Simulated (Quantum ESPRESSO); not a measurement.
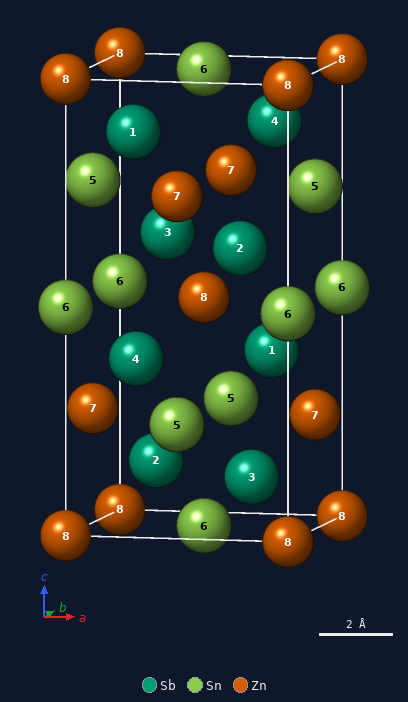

Fig. 1: The input geometry (spheres-only view of the cell 2 times as large as that of the calculation, set on its symmetry axes, seen slightly off an axis; atoms are numbered from 1 in the order of the input). An atom can appear more than once, as a periodic image.

## ZnSnSb2: band-structure run (part 1 of 2)

- system: ZnSnSb2 (I-42d, 8 atoms in the cell)
- method: Kohn-Sham DFT of a periodic cell, r2SCAN, SG15 PBE 1.2, no spin polarisation (Quantum ESPRESSO 7.5)

The structure derives from a Materials Project entry.

Input
```
&CONTROL
  calculation = 'scf'
  prefix = 'pwscf'
  outdir = './tmp'
  pseudo_dir = './pseudo'
  tprnfor = .true.
  tstress = .true.
  disk_io = 'low'
/
&SYSTEM
  ibrav = 0
  celldm(1) = 8
  nat = 8
  ntyp = 3
  ecutwfc = 70
  nbnd = 81
  input_dft = 'r2scan'
  occupations = 'smearing'
  smearing = 'fd'
  degauss = 0.00367493
  nosym = .true.
/
&ELECTRONS
  conv_thr = 1d-08
  electron_maxstep = 120
  mixing_beta = 0.5
/
ATOMIC_SPECIES
Sb   121.7600 Sb_ONCV_PBE-1.2.upf
Sn   118.7100 Sn_ONCV_PBE-1.2.upf
Zn    65.3800 Zn_ONCV_PBE-1.2.upf
CELL_PARAMETERS alat
 -0.7455391374031   0.7455391374031   1.4983346484432
  0.7455391374031  -0.7455391374031   1.4983346484432
  0.7455391374031   0.7455391374031  -1.4983346484432
ATOMIC_POSITIONS crystal
Sb     0.0991802500    0.1250000000    0.4741802500
Sb     0.8750000000    0.3491802500    0.9741802500
Sb     0.3750000000    0.9008197500    0.0258197500
Sb     0.6508197500    0.6250000000    0.5258197500
Sn     0.2500000000    0.7500000000    0.5000000000
Sn     0.5000000000    0.5000000000    0.0000000000
Zn     0.7500000000    0.2500000000    0.5000000000
Zn     0.0000000000    0.0000000000    0.0000000000
K_POINTS automatic
2 2 2 0 0 0
```

File bands.in
```
&CONTROL
  calculation = 'bands'
  prefix = 'pwscf'
  outdir = './tmp'
  pseudo_dir = './pseudo'
  disk_io = 'low'
  verbosity = 'high'
/
&SYSTEM
  ibrav = 0
  celldm(1) = 8
  nat = 8
  ntyp = 3
  ecutwfc = 70
  nbnd = 81
  input_dft = 'r2scan'
  occupations = 'smearing'
  smearing = 'fd'
  degauss = 0.00367493
  nosym = .true.
/
&ELECTRONS
  conv_thr = 1d-08
  electron_maxstep = 120
  mixing_beta = 0.5
  diago_full_acc = .true.
  startingwfc = 'random'
/
ATOMIC_SPECIES
Sb   121.7600 Sb_ONCV_PBE-1.2.upf
Sn   118.7100 Sn_ONCV_PBE-1.2.upf
Zn    65.3800 Zn_ONCV_PBE-1.2.upf
CELL_PARAMETERS alat
 -0.7455391374031   0.7455391374031   1.4983346484432
  0.7455391374031  -0.7455391374031   1.4983346484432
  0.7455391374031   0.7455391374031  -1.4983346484432
ATOMIC_POSITIONS crystal
Sb     0.0991802500    0.1250000000    0.4741802500
Sb     0.8750000000    0.3491802500    0.9741802500
Sb     0.3750000000    0.9008197500    0.0258197500
Sb     0.6508197500    0.6250000000    0.5258197500
Sn     0.2500000000    0.7500000000    0.5000000000
Sn     0.5000000000    0.5000000000    0.0000000000
Zn     0.7500000000    0.2500000000    0.5000000000
Zn     0.0000000000    0.0000000000    0.0000000000
K_POINTS crystal
60
 0.0000000000  0.0000000000  0.0000000000 1
 0.0000000000  0.0000000000  0.0625000000 1
 0.0000000000  0.0000000000  0.1250000000 1
 0.0000000000  0.0000000000  0.1875000000 1
 0.0000000000  0.0000000000  0.2500000000 1
 0.0000000000  0.0000000000  0.3125000000 1
 0.0000000000  0.0000000000  0.3750000000 1
 0.0000000000  0.0000000000  0.4375000000 1
 0.0000000000  0.0000000000  0.5000000000 1
-0.1237921920  0.1237921920  0.5000000000 1
-0.1708181680  0.1708181680  0.4529740240 1
-0.2178441440  0.2178441440  0.4059480480 1
-0.2648701200  0.2648701200  0.3589220720 1
-0.3118960960  0.3118960960  0.3118960960 1
-0.2729090840  0.2729090840  0.2729090840 1
-0.2339220720  0.2339220720  0.2339220720 1
-0.1949350600  0.1949350600  0.1949350600 1
-0.1559480480  0.1559480480  0.1559480480 1
-0.1169610360  0.1169610360  0.1169610360 1
-0.0779740240  0.0779740240  0.0779740240 1
-0.0389870120  0.0389870120  0.0389870120 1
 0.0000000000  0.0000000000  0.0000000000 1
 0.0833333333  0.0833333333 -0.0833333333 1
 0.1666666667  0.1666666667 -0.1666666667 1
 0.2500000000  0.2500000000 -0.2500000000 1
 0.3333333333  0.3333333333 -0.3333333333 1
 0.4166666667  0.4166666667 -0.4166666667 1
 0.5000000000  0.5000000000 -0.5000000000 1
 0.4623792192  0.5376207808 -0.4623792192 1
 0.4247584384  0.5752415616 -0.4247584384 1
 0.3871376576  0.6128623424 -0.3871376576 1
 0.3495168768  0.6504831232 -0.3495168768 1
 0.3118960960  0.6881039040 -0.3118960960 1
 0.2079307307  0.6254026027 -0.2079307307 1
 0.1039653653  0.5627013013 -0.1039653653 1
 0.0000000000  0.5000000000  0.0000000000 1
 0.0357142857  0.4642857143  0.0357142857 1
 0.0714285714  0.4285714286  0.0714285714 1
 0.1071428571  0.3928571429  0.1071428571 1
 0.1428571429  0.3571428571  0.1428571429 1
 0.1785714286  0.3214285714  0.1785714286 1
 0.2142857143  0.2857142857  0.2142857143 1
 0.2500000000  0.2500000000  0.2500000000 1
 0.3125000000  0.3125000000  0.1565519520 1
 0.3750000000  0.3750000000  0.0631039040 1
 0.4375000000  0.4375000000 -0.0303441440 1
 0.5000000000  0.5000000000 -0.1237921920 1
 0.5000000000  0.5000000000 -0.1655930595 1
 0.5000000000  0.5000000000 -0.2073939271 1
 0.5000000000  0.5000000000 -0.2491947946 1
 0.5000000000  0.5000000000 -0.2909956622 1
 0.5000000000  0.5000000000 -0.3327965298 1
 0.5000000000  0.5000000000 -0.3745973973 1
 0.5000000000  0.5000000000 -0.4163982649 1
 0.5000000000  0.5000000000 -0.4581991324 1
 0.5000000000  0.5000000000 -0.5000000000 1
 0.0000000000  0.0000000000  0.5000000000 1
 0.0833333333  0.0833333333  0.4166666667 1
 0.1666666667  0.1666666667  0.3333333333 1
 0.2500000000  0.2500000000  0.2500000000 1
```

Launched with:
```bash
OMP_NUM_THREADS=1 mpirun -n 4 pw.x -in pw.in > pw.out
OMP_NUM_THREADS=1 mpirun -n 4 pw.x -nk 4 -in bands.in > bands.out
```

What the program printed
```
This program is part of the open-source Quantum ESPRESSO suite
     for quantum simulation of materials; please cite
         "P. Giannozzi et al., J. Phys.:Condens. Matter 21 395502 (2009);
         "P. Giannozzi et al., J. Phys.:Condens. Matter 29 465901 (2017);
         "P. Giannozzi et al., J. Chem. Phys. 152 154105 (2020);
          URL
     in publications or presentations arising from this work. More details at

     IMPORTANT: XC functional enforced from input :
     Exchange-correlation= R2SCAN
                           (   0   0   0   0   0 497 498)
     Any further DFT definition will be discarded
     Please, verify this is what you really want

     Subspace diagonalization in iterative solution of the eigenvalue problem:
     a serial algorithm will be used

     --------------------
     sticks:   dense  smooth     PW     G-vecs:    dense   smooth      PW
     Min        1125    1125    336                33710    33710    5534
     Max        1126    1126    337                33711    33711    5535
     Sum        4503    4503   1347               134843   134843   22139

     Using Slab Decomposition

     bravais-lattice index     =            0
     lattice parameter (alat)  =       8.0000  a.u.
     unit-cell volume          =    1705.6097 (a.u.)^3
     number of atoms/cell      =            8
     number of atomic types    =            3
     number of electrons       =       128.00
     number of Kohn-Sham states=           81
     kinetic-energy cutoff     =      70.0000  Ry
     charge density cutoff     =     280.0000  Ry
     scf convergence threshold =      1.0E-08
     mixing beta               =       0.5000
     number of iterations used =            8  plain     mixing
     Exchange-correlation= R2SCAN
                           (   0   0   0   0   0 497 498)

     celldm(1)=   8.000000  celldm(2)=   0.000000  celldm(3)=   0.000000
     celldm(4)=   0.000000  celldm(5)=   0.000000  celldm(6)=   0.000000

     crystal axes: (cart. coord. in units of alat)
               a(1) = (  -0.745539   0.745539   1.498335 )
               a(2) = (   0.745539  -0.745539   1.498335 )
               a(3) = (   0.745539   0.745539  -1.498335 )

     reciprocal axes: (cart. coord. in units 2 pi/alat)
               b(1) = ( -0.000000  0.670656  0.333704 )
               b(2) = (  0.670656 -0.000000  0.333704 )
               b(3) = (  0.670656  0.670656  0.000000 )

     PseudoPot. # 1 for Sb read from file:
     Sb_ONCV_PBE-1.2.upf
     Pseudo is Norm-conserving, Zval = 15.0
     Generated using ONCVPSP code by D. R. Hamann
     Using radial grid of  602 points,  6 beta functions with:
                l(1) =   0
                l(2) =   0
                l(3) =   1
                l(4) =   1
                l(5) =   2
                l(6) =   2

     PseudoPot. # 2 for Sn read from file:
     Sn_ONCV_PBE-1.2.upf
     Pseudo is Norm-conserving, Zval = 14.0
     Generated using ONCVPSP code by D. R. Hamann
     Using radial grid of  602 points,  6 beta functions with:
                l(1) =   0
                l(2) =   0
                l(3) =   1
                l(4) =   1
                l(5) =   2
                l(6) =   2

     PseudoPot. # 3 for Zn read from file:
     Zn_ONCV_PBE-1.2.upf
     Pseudo is Norm-conserving, Zval = 20.0
     Generated using ONCVPSP code by D. R. Hamann
     Using radial grid of  602 points,  6 beta functions with:
                l(1) =   0
                l(2) =   0
                l(3) =   1
                l(4) =   1
                l(5) =   2
                l(6) =   2

     atomic species   valence    mass     pseudopotential
     Sb               15.00   121.76000     Sb( 1.00)
     Sn               14.00   118.71000     Sn( 1.00)
     Zn               20.00    65.38000     Zn( 1.00)

     No symmetry found

   Cartesian axes

     site n.     atom                  positions (alat units)
         1        Sb     tau(   1) = (   0.3727696   0.3342703  -0.3745837  )
         2        Sb     tau(   2) = (   0.3342703   1.1183087   0.3745837  )
         3        Sb     tau(   3) = (   0.4112688  -0.3727696   1.8729183  )
         4        Sb     tau(   4) = (   0.3727696   0.4112688   1.1237510  )
         5        Sn     tau(   5) = (   0.7455391   0.0000000   0.7491673  )
         6        Sn     tau(   6) = (   0.0000000   0.0000000   1.4983346  )
         7        Zn     tau(   7) = (   0.0000000   0.7455391   0.7491673  )
         8        Zn     tau(   8) = (   0.0000000   0.0000000   0.0000000  )

     number of k points=     8  Fermi-Dirac smearing, width (Ry)=  0.0037
                       cart. coord. in units 2pi/alat
        k(    1) = (   0.0000000   0.0000000   0.0000000), wk =   0.2500000
        k(    2) = (  -0.3353278  -0.3353278   0.0000000), wk =   0.2500000
        k(    3) = (  -0.3353278   0.0000000  -0.1668519), wk =   0.2500000
        k(    4) = (  -0.6706556  -0.3353278  -0.1668519), wk =   0.2500000
        k(    5) = (   0.0000000  -0.3353278  -0.1668519), wk =   0.2500000
        k(    6) = (  -0.3353278  -0.6706556  -0.1668519), wk =   0.2500000
        k(    7) = (  -0.3353278  -0.3353278  -0.3337038), wk =   0.2500000
        k(    8) = (  -0.6706556  -0.6706556  -0.3337038), wk =   0.2500000

     Dense  grid:   134843 G-vectors     FFT dimensions: (  80,  80,  80)

     WARNING: libxc functional with ID  497 depends
      on external parameters: check the user_guide of
      QE if you need to modify them or to check their
      default values.

     WARNING: libxc functional with ID  498 depends
      on external parameters: check the user_guide of
      QE if you need to modify them or to check their
      default values.

     Initial potential from superposition of free atoms

     starting charge     127.5419, renormalised to     128.0000
     Starting wfcs are random

     Self-consistent Calculation

     iteration #  1     ecut=    70.00 Ry     beta= 0.50
     Davidson diagonalization with overlap
     ethr =  1.00E-02,  avg # of iterations = 11.1

     total energy              =   -1601.61677096 Ry
     estimated scf accuracy    <     480.88756018 Ry

     iteration #  2     ecut=    70.00 Ry     beta= 0.50
     Davidson diagonalization with overlap
     ethr =  1.00E-02,  avg # of iterations =  1.0

     total energy              =   -1602.16707319 Ry
     estimated scf accuracy    <     112.18583031 Ry

     iteration #  3     ecut=    70.00 Ry     beta= 0.50
     Davidson diagonalization with overlap
     ethr =  1.00E-02,  avg # of iterations =  1.0

     total energy              =   -1602.20847912 Ry
     estimated scf accuracy    <       1.34891056 Ry

     iteration #  4     ecut=    70.00 Ry     beta= 0.50
     Davidson diagonalization with overlap
     ethr =  1.05E-03,  avg # of iterations =  1.0

     total energy              =   -1602.22242942 Ry
     estimated scf accuracy    <       0.01379915 Ry

     iteration #  5     ecut=    70.00 Ry     beta= 0.50
     Davidson diagonalization with overlap
     ethr =  1.08E-05,  avg # of iterations =  7.5

     total energy              =   -1602.22467543 Ry
     estimated scf accuracy    <       0.01629550 Ry

     iteration #  6     ecut=    70.00 Ry     beta= 0.50
     Davidson diagonalization with overlap
     ethr =  1.08E-05,  avg # of iterations =  1.0

     total energy              =   -1602.22483464 Ry
     estimated scf accuracy    <       0.00299813 Ry

     iteration #  7     ecut=    70.00 Ry     beta= 0.50
     Davidson diagonalization with overlap
     ethr =  2.34E-06,  avg # of iterations =  2.1

     total energy              =   -1602.22485770 Ry
     estimated scf accuracy    <       0.00001986 Ry

     iteration #  8     ecut=    70.00 Ry     beta= 0.50
     Davidson diagonalization with overlap
     ethr =  1.55E-08,  avg # of iterations =  3.8

     total energy              =   -1602.22486122 Ry
     estimated scf accuracy    <       0.00000493 Ry

     iteration #  9     ecut=    70.00 Ry     beta= 0.50
     Davidson diagonalization with overlap
     ethr =  3.85E-09,  avg # of iterations =  1.1

     total energy              =   -1602.22486129 Ry
     estimated scf accuracy    <       0.00000042 Ry
```

Cost: the r2SCAN band structure behind this (8 atoms in its input) took 30 min (wall time) on 4 MPI ranks of Arm Neoverse V2. The host was shared with other jobs.
